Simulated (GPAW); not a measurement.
**Near-edge structure at the K K edge of K2S (Cmcm)**

What does one-electron theory with a core hole give for the K K edge of K2S (Cmcm)?

Method: X-ray absorption from dipole matrix elements to empty bands, plane-wave PAW RPBE, in GPAW 26.7.0.

### Step 1. The structure

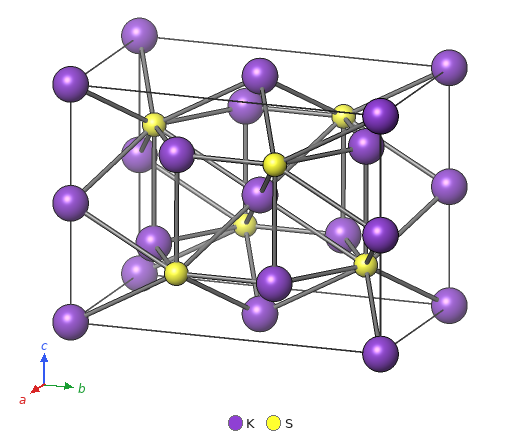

The cell as given, slightly off an axis (potassium purple, sulfur yellow). This picture shows the conventional cell, with its axes. Some periodic images of atoms are drawn too.

As a file:

```cif
data_structure
_symmetry_space_group_name_H-M 'Cmcm'
_symmetry_Int_Tables_number 63
_cell_length_a 5.0940
_cell_length_b 8.7716
_cell_length_c 6.5294
_cell_angle_alpha 90.000
_cell_angle_beta 90.000
_cell_angle_gamma 90.000
_cell_volume 291.75
loop_
_atom_site_label
_atom_site_type_symbol
_atom_site_symmetry_multiplicity
_atom_site_Wyckoff_symbol
_atom_site_fract_x
_atom_site_fract_y
_atom_site_fract_z
_atom_site_occupancy
K1 K 4 a 0.00000 0.00000 0.50000 1
K2 K 4 c 0.50000 0.84300 0.75000 1
S1 S 4 c 0.50000 0.15900 0.75000 1
```

### Step 2. The field without a hole

The ground state comes first: it tells whether the system has a gap, which decides how the excited electron is treated.

The input, scf.py:

```python
import numpy as np
from ase import Atoms
from ase.parallel import parprint, paropen
from gpaw import GPAW, PW, FermiDirac, Mixer, MixerDif, setup_paths
from gpaw.test import gen
setup_paths.insert(0, '.')
gen('K', name='nch1s', xcname='RPBE', corehole=(1, 0, 0), write_xml=True)
from gpaw.mpi import world
world.barrier()

atoms = Atoms('K4S2',
    cell=[[2.54698, -4.3858, 0],
     [2.54698, 4.3858, 0],
     [0, 0, 6.5294]],
    scaled_positions=[[0, 0, 0.5],
     [0, 0, 0],
     [0.657, 0.343, 0.75],
     [0.343, 0.657, 0.25],
     [0.341, 0.659, 0.75],
     [0.659, 0.341, 0.25]],
    pbc=True)
atoms.calc = calc = GPAW(legacy_gpaw=True, mode=PW(430), xc='RPBE', setups={0: 'nch1s'},
    kpts={'size': (6, 6, 4), 'gamma': True}, occupations=FermiDirac(0.05),
    charge=0, mixer=Mixer(0.1, 5, 50), maxiter=150,
    convergence={'density': 0.0001}, txt='scf.txt')
energy = atoms.get_potential_energy() + calc.get_reference_energy()
ef = calc.get_fermi_level()
out = dict(energy=energy, fermi=ef, forces=atoms.get_forces().tolist())
parprint(f'all-electron energy {energy:.4f} eV, Fermi level {ef:.4f} eV')
ev = np.array([[calc.get_eigenvalues(k, s) for k in range(len(calc.get_ibz_k_points()))] for s in range(calc.get_number_of_spins())])
out['homo'], out['lumo'], out['counts'] = ev[ev < ef].max(), ev[ev > ef].min(), sorted(set((ev < ef).sum((0, 2)).tolist()))
out['filled'] = (ev[:, 0] < ef).sum(1).tolist()
import json
with paropen('out.json', 'w') as f:
    json.dump(out, f)
```

Started as:

```console
$ OMP_NUM_THREADS=1 mpirun -n 4 gpaw python scf.py
```

Numbers of over 12 decimals in the logs are rounded to 6 here.

The log of the run:

```text
Input parameters:
  convergence: {density: 0.0001}
  kpts: {gamma: True,
         size: (6, 6, 4)}
  maxiter: 150
  mixer: {backend: pulay,
          beta: 0.1,
          method: separate,
          nmaxold: 5,
          weight: 50}
  mode: {ecut: 430.0,
         name: pw}
  occupations: {fixmagmom: False,
                name: fermi-dirac,
                width: 0.05}
  setups: {0: nch1s}
  xc: RPBE

Initialize ...

[... PAW data sets ...]

Reference energy: -87269.468161  # eV

Spin-paired calculation

[... convergence settings ...]
Symmetries present (total): 4
  [... symmetry matrices ...]

144 k-points: 6 x 6 x 4 Monkhorst-Pack grid + [1/12,1/12,1/8]
47 k-points in the irreducible part of the Brillouin zone
       k-points in crystal coordinates                weights
   0:     0.00000000    0.00000000    0.00000000          1/144
   1:     0.00000000    0.00000000    0.25000000          2/144
   2:     0.00000000    0.00000000    0.50000000          1/144
   3:     0.16666667   -0.16666667   -0.25000000          2/144
   4:     0.16666667   -0.16666667    0.00000000          2/144
   5:     0.16666667   -0.16666667    0.25000000          2/144
   6:     0.16666667   -0.16666667    0.50000000          2/144
   7:     0.16666667    0.00000000   -0.25000000          4/144
   8:     0.16666667    0.00000000    0.00000000          4/144
   9:     0.16666667    0.00000000    0.25000000          4/144
          ...
  46:     0.50000000    0.50000000    0.50000000          1/144

Wave functions: Plane wave expansion
  Cutoff energy: 430.000 eV
  Number of coefficients (min, max): 2927, 2982
  Pulay-stress correction: 0.000000 eV/Ang^3 (de/decut=0.000000)
  Using FFTW library
  Wavefunction extrapolation:
    Improved wavefunction reuse through dual PAW basis

Occupation numbers: Fermi-Dirac:
  width: 0.0500  # eV

Eigensolver
   Davidson(niter=2)

Densities:
  Coarse grid: 25*25*32 grid
  Fine grid: 50*50*64 grid
  Total Charge: 0.000000

Density mixing:
  Method: separate
  Backend: pulay
  Linear mixing parameter: 0.1
  old densities: 5
  Width of damping distribution: 1.1
  Damping of long wavelength oscillations: 50

[... Hamiltonian set-up ...]
Number of atoms: 6
Number of atomic orbitals: 28
Number of bands in calculation: 28
Number of valence electrons: 48
Bands to converge: occupied

... initialized

Initializing position-dependent things.

Density initialized from atomic densities
Creating initial wave functions:
  28 bands from LCAO basis set

               S
             K
        K

               K
             S

        K

Atomic positions and initial magnetic moments

Positions:
   0 K      0.000000    0.000000    3.264700    ( 0.0000,  0.0000,  0.0000)
   1 K      0.000000    0.000000    0.000000    ( 0.0000,  0.0000,  0.0000)
   2 K      2.546980   -1.377141    4.897050    ( 0.0000,  0.0000,  0.0000)
   3 K      2.546980    1.377141    1.632350    ( 0.0000,  0.0000,  0.0000)
   4 S      2.546980    1.394684    4.897050    ( 0.0000,  0.0000,  0.0000)
   5 S      2.546980   -1.394684    1.632350    ( 0.0000,  0.0000,  0.0000)

Unit cell:
           periodic     x           y           z      points  spacing
  1. axis:    yes    2.546980   -4.385800    0.000000    25     0.1762
  2. axis:    yes    2.546980    4.385800    0.000000    25     0.1762
  3. axis:    yes    0.000000    0.000000    6.529400    32     0.2040

  Lengths:   5.071720   5.071720   6.529400
  Angles:   90.000000  90.000000 119.709678

Effective grid spacing dv^(1/3) = 0.1939

iter:   1   -19.303529
iter:   2   -18.226329   -1.39  -1.12
iter:   3   -16.708501   -1.06  -1.21
iter:   4   -16.677103   -1.87  -1.45
iter:   5   -16.725726   -2.35  -1.55
iter:   6   -16.720081   -2.04  -2.01
iter:   7   -16.698849   -3.26  -2.23
iter:   8   -16.693950   -3.66  -2.43
iter:   9   -16.695329c  -4.64  -2.82
iter:  10   -16.693883c  -3.99  -2.81
iter:  11   -16.693901c  -5.25  -3.96
iter:  12   -16.693899c  -6.24  -3.90
iter:  13   -16.693903c  -7.04  -4.03c
iter:  14   -16.693906c  -6.37  -4.26c
iter:  15   -16.693904c  -6.41  -4.03c
iter:  16   -16.693905c  -6.86  -4.37c
iter:  17   -16.693904c  -7.52c -4.41c

Converged after 17 iterations.

Dipole moment: (0.000000, -0.000000, 0.000000) |e|*Ang

Energy contributions relative to reference atoms: (reference = -87269.468161)

Kinetic:        +23.372653
Potential:      -11.786110
External:        +0.000000
XC:             -25.648952
Entropy (-ST):   -0.000000
Local:           -2.631495
SIC:             +0.000000
--------------------------
Free energy:    -16.693904
Extrapolated:   -16.693904

Showing only first 2 kpts
 Kpt  Band  Eigenvalues  Occupancy
  0    22      3.65694    2.00000
  0    23      4.23851    2.00000
  0    24      7.28804    0.00000
  0    25      8.57214    0.00000

  1    22      3.55271    2.00000
  1    23      3.76999    2.00000
  1    24      7.75566    0.00000
  1    25      8.90415    0.00000

Fermi level: 5.30473

Gap: 3.050 eV
Transition (v -> c):
  (s=0, k=0, n=23, [0.00, 0.00, 0.00]) -> (s=0, k=0, n=24, [0.00, 0.00, 0.00])
No difference between direct/indirect transitions

Forces in eV/Ang:
  0 K     0.00000    0.00000    0.00000
  1 K     0.00000    0.00000    0.00000
  2 K     0.00000   -0.77377   -0.00000
  3 K     0.00000    0.77377    0.00000
  4 S     0.00000    0.74634   -0.00000
  5 S     0.00000   -0.74634    0.00000
Scalar-relativistic atomic RPBE calculation for K (Potassium, Z=19)
Core hole in 1s state (1s occupation: 2.0)
600 radial gridpoints.
|------------------------------------------------|
|------------------------------------------------|
[... the atom generator's iteration count ...]

Energy contributions:
-------------------------
Kinetic:     +605.741419
XC:           -33.521722
Potential:  -1174.418667
-------------------------
Total:       -602.198971

state      eigenvalue         ekin         rmax
-----------------------------------------------
1s^2.0 :  -129.444086   174.404304        0.053
2s^2.0 :   -12.992515    28.595116        0.318
2p^6.0 :   -10.292954    27.504514        0.263
3s^2.0 :    -1.301172     5.087786        1.079
3p^6.0 :    -0.692268     4.033009        1.158
4s^1.0 :    -0.083667     0.341873        4.259
-----------------------------------------------
(units: Bohr and Hartree)

Generating PAW setup
Kinetic energy of the core from tauc = 573.347722
Cutoffs:
rc(s)=2.120
rc(p)=2.090
rc(d)=1.770
rc(vbar)=2.070
rc(comp)=2.090
rc(nct)=2.120

Kinetic energy of the core states: 571.025923
Charge: 0.0
Core electrons: 10.0
Valence electrons: 9.0
Pseudo-core charge: 0.000515
Shape function alpha=2.289
Pseudo-electron charge 7.303267
state    eigenvalue         norm
--------------------------------
3s(2) :    -1.301172     0.977342
4s(1) :    -0.083667     0.996825
3p(6) :    -0.692268     0.725207
*p    :     0.307732
*d    :     0.000000
--------------------------------

Diagonalizing with gridspacing h=0.050

state   all-electron     PAW
-------------------------------
3s:      -1.301172    -1.301750
3p:      -0.692268    -0.693562
*d:                    0.006500
*f:                    0.048921
-------------------------------
all-electron energy -87286.1621 eV, Fermi level 5.3047 eV
```

It took 19 s on 4 MPI ranks of Arm Neoverse V2, shared host; peak memory 0.21 GiB.

The mesh shows a gap of 3.05 eV, so the hole is first treated in a charged cell, without the excited electron.

### Step 3. Spectrum without a core hole, K atom 1

Without a hole the spectrum is the empty density of states of the right symmetry on the absorber, weighted by matrix elements. It needs only the small cell and serves as the baseline. The data set with a hole of occupation 0 only carries the core orbital.

The absorber has 6 K at 3.26 to 3.32 Å, 6 S at 3.33 to 3.41 Å and 2 K at 3.42 Å (14-fold, site symmetry 2/m).

The input, xas.py:

```python
import numpy as np
from ase import Atoms
from ase.parallel import parprint, paropen
from gpaw import GPAW, PW, FermiDirac, Mixer, MixerDif, setup_paths
from gpaw.test import gen
setup_paths.insert(0, '.')
gen('K', name='nch1s', xcname='RPBE', corehole=(1, 0, 0), write_xml=True)
from gpaw.mpi import world
world.barrier()

atoms = Atoms('K4S2',
    cell=[[2.54698, -4.3858, 0],
     [2.54698, 4.3858, 0],
     [0, 0, 6.5294]],
    scaled_positions=[[0, 0, 0.5],
     [0, 0, 0],
     [0.657, 0.343, 0.75],
     [0.343, 0.657, 0.25],
     [0.341, 0.659, 0.75],
     [0.659, 0.341, 0.25]],
    pbc=True)
atoms.calc = calc = GPAW(legacy_gpaw=True, mode=PW(430), xc='RPBE', setups={0: 'nch1s'},
    kpts={'size': (6, 6, 4), 'gamma': True}, occupations=FermiDirac(0.02),
    charge=0, mixer=Mixer(0.1, 5, 50), maxiter=150,
    convergence={'density': 0.0001}, txt='scf.txt')
energy = atoms.get_potential_energy() + calc.get_reference_energy()
ef = calc.get_fermi_level()
out = dict(energy=energy, fermi=ef, forces=atoms.get_forces().tolist())
parprint(f'all-electron energy {energy:.4f} eV, Fermi level {ef:.4f} eV')
ev = np.array([[calc.get_eigenvalues(k, s) for k in range(len(calc.get_ibz_k_points()))] for s in range(calc.get_number_of_spins())])
out['homo'], out['lumo'], out['counts'] = ev[ev < ef].max(), ev[ev > ef].min(), sorted(set((ev < ef).sum((0, 2)).tolist()))
out['filled'] = (ev[:, 0] < ef).sum(1).tolist()

from ase.units import Ha
from gpaw.xas import dipole_matrix_elements
nb = int(calc.get_number_of_electrons() / 2) + 90
top, nb = nb, nb + 8 + nb // 12
nscf = calc.fixed_density(kpts={'size': (5, 5, 4), 'gamma': True}, nbands=nb,
    convergence={'bands': top, 'eigenstates': 1e-5}, maxiter=60, txt='nscf.txt')
cell = atoms.cell.array
ops = [cell.T @ U.T @ np.linalg.inv(cell.T) for U in nscf.wfs.kd.symmetry.op_scc]
filled = [24]  # bands filled in the ground state, by spin
E = np.arange(-25, 34, 0.1)
fwhm = np.interp(E, [4, 25], [0.9, 3.5])
Y, X, zero, highest = 0, 0, 1e9, 1e9
for spin in range(nscf.get_number_of_spins()):
    wfs = nscf.wfs
    A = dipole_matrix_elements(wfs.setups[0])
    eps = np.zeros((wfs.kd.nibzkpts, nb))
    d = np.zeros((3, A.shape[1], wfs.kd.nibzkpts, nb), complex)
    for kpt in wfs.kpt_u:
        if kpt.s == spin and 0 in kpt.P_ani:
            eps[kpt.k] = kpt.eps_n * Ha
            d[:, :, kpt.k] = (kpt.weight * wfs.nspins / 2) ** 0.5 * np.inner(A, kpt.P_ani[0])
    world.sum(eps)
    world.sum(d)
    T = np.einsum('amkn,bmkn->abkn', d, d.conj()).real
    T = sum(np.einsum('ai,ijkn,bj->abkn', R, T, R) for R in ops) / len(ops)
    empty = np.ones_like(eps, bool) & (np.arange(nb) >= filled[spin])
    zero, highest = min(zero, eps[empty].min()), min(highest, eps[:, top - 1].min())
    lines = [(eps, T, empty)] if spin == 0 else lines + [(eps, T, empty)]
for eps, T, empty in lines:
    f = np.einsum('aakn->akn', T).reshape(3, -1)
    x = eps.ravel() - zero
    w = np.interp(x, E, fwhm) / 2.35482
    g = np.exp(-0.5 * ((E[:, None] - x) / w) ** 2) / (w * (2 * np.pi) ** 0.5)
    Y = Y + (f * empty.ravel()) @ g.T
    X = X + (f * ~empty.ravel()) @ g.T
out.update(E=E.round(2).tolist(), xas=Y.tolist(), xes=X.tolist(), zero=zero, valid=highest - zero, nk=len(eps), nb=nb)
for i in range(0, len(E), 10):
    parprint(f'{E[i]:7.2f}', *(f'{v:10.3e}' for v in Y[:, i]))
import json
with paropen('out.json', 'w') as f:
    json.dump(out, f)
```

Started as:

```console
$ OMP_NUM_THREADS=1 mpirun -n 4 gpaw python xas.py
```

The log of the run:

```text
Input parameters:
  convergence: {density: 0.0001}
  kpts: {gamma: True,
         size: (6, 6, 4)}
  maxiter: 150
  mixer: {backend: pulay,
          beta: 0.1,
          method: separate,
          nmaxold: 5,
          weight: 50}
  mode: {ecut: 430.0,
         name: pw}
  occupations: {fixmagmom: False,
                name: fermi-dirac,
                width: 0.02}
  setups: {0: nch1s}
  xc: RPBE

Initialize ...

[...]
*p    :     0.307732
*d    :     0.000000
--------------------------------

Diagonalizing with gridspacing h=0.050

state   all-electron     PAW
-------------------------------
3s:      -1.301172    -1.301750
3p:      -0.692268    -0.693562
*d:                    0.006500
*f:                    0.048921
-------------------------------
all-electron energy -87286.1621 eV, Fermi level 4.9047 eV
[...]
32.00  1.214e-06  1.324e-06  1.534e-06
  33.00  1.268e-06  1.379e-06  1.690e-06
[key lines of the parts left out:]
Converged after 17 iterations.
Dipole moment: (0.000000, -0.000000, 0.000000) |e|*Ang
Free energy:    -16.693904
Fermi level: 4.90473
```

Wall time 70 s (4 MPI ranks); peak memory 0.34 GiB.

The K K spectrum, K atom 1, no core hole (energy from the lowest empty level; intensity scaled to a mean of 1 over the first 20 eV; polarised curves are means over the symmetry-equivalent atoms):

| E (eV) | isotropic | ε ∥ x | ε ∥ y | ε ∥ z |
| --- | --- | --- | --- | --- |
| -2.0 | 0.00 | 0.00 | 0.00 | 0.00 |
| -0.5 | 0.00 | 0.00 | 0.00 | 0.00 |
| 1.0 | 0.21 | 0.09 | 0.08 | 0.46 |
| 2.5 | 1.17 | 0.85 | 0.97 | 1.69 |
| 4.0 | 1.90 | 1.88 | 1.78 | 2.03 |
| 5.5 | 0.91 | 1.27 | 1.27 | 0.20 |
| 7.0 | 0.46 | 0.47 | 0.40 | 0.50 |
| 8.5 | 0.79 | 0.86 | 0.79 | 0.73 |
| 10.0 | 0.83 | 0.87 | 0.86 | 0.76 |
| 11.5 | 0.81 | 0.79 | 0.77 | 0.86 |
| 13.0 | 1.02 | 1.07 | 1.09 | 0.90 |
| 14.5 | 1.16 | 1.03 | 1.17 | 1.29 |
| 16.0 | 1.38 | 1.17 | 1.27 | 1.71 |
| 17.5 | 1.32 | 1.28 | 1.28 | 1.40 |
| 19.0 | 1.08 | 1.15 | 1.11 | 0.96 |
| 20.5 | 0.87 | 0.91 | 0.83 | 0.86 |
| 22.0 | 0.86 | 0.92 | 0.80 | 0.85 |
| 23.5 | 0.95 | 1.03 | 0.95 | 0.88 |
| 25.0 | 0.96 | 1.02 | 1.04 | 0.80 |
| 26.5 | 0.86 | 0.88 | 0.98 | 0.74 |
| 28.0 | 0.80 | 0.73 | 0.86 | 0.81 |

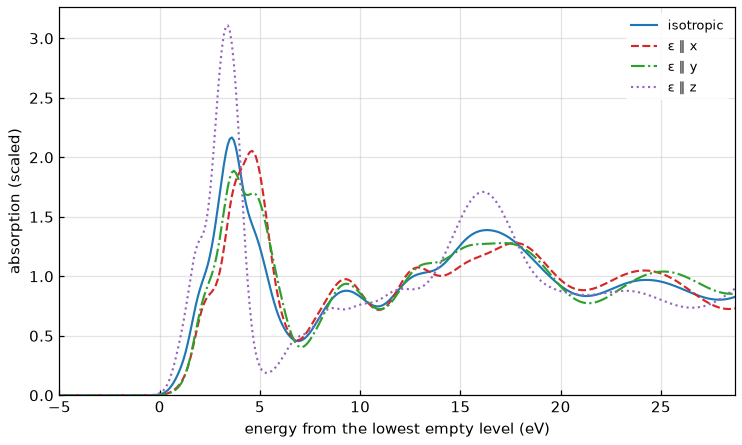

The K K edge, K atom 1, no core hole: main maxima at 3.6, 16.3 and 24.3 eV.

Main maxima below 28 eV (height): 3.6 eV (2.17), 9.3 eV (0.88), 16.3 eV (1.39) and 24.3 eV (0.97). A K edge sees empty p states on the absorber.

The same matrix elements for filled bands give the K K emission of K atom 1 (ground-state approximation; energy from the lowest empty level, largest value 1):

| E (eV) | emission |
| --- | --- |
| -24.0 | 0.00 |
| -22.5 | 0.00 |
| -21.0 | 0.00 |
| -19.5 | 0.00 |
| -18.0 | 0.11 |
| -16.5 | 0.46 |
| -15.0 | 0.00 |
| -13.5 | 0.00 |
| -12.0 | 0.00 |
| -10.5 | 0.00 |
| -9.0 | 0.00 |
| -7.5 | 0.00 |
| -6.0 | 0.00 |
| -4.5 | 0.01 |
| -3.0 | 0.00 |
| -1.5 | 0.00 |
| 0.0 | 0.00 |
| 1.5 | 0.00 |
| 3.0 | 0.00 |

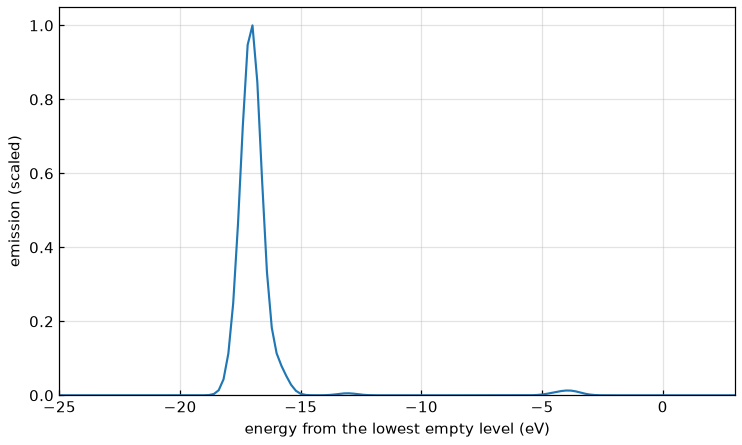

X-ray emission from the filled bands.

Emission maxima: -17.0 eV (1.00).

(Part 1 of 5 ends here.)

[Banner, clock and machine lines of the logs are left out without a mark of their own.]

[Logs are printed without paths, hosts, clocks, repeated set-up lines and the standing remarks that a program may print on its own settings, such as how far it seeks lower states.]

[Hosts, paths, dates, database ids (printed as entryN), source tags and the programs' standing remarks are cut or masked in the printed files.]

[Lists of maxima count a maximum above −3 eV only where it reaches 4 % of the highest in the window and stands out from its surroundings by 2 % of it (1.5 % where it reaches 55 %); shoulders and weaker maxima are passed over, and of the rest the first, up to two pre-edge ones and the few strongest are named.]
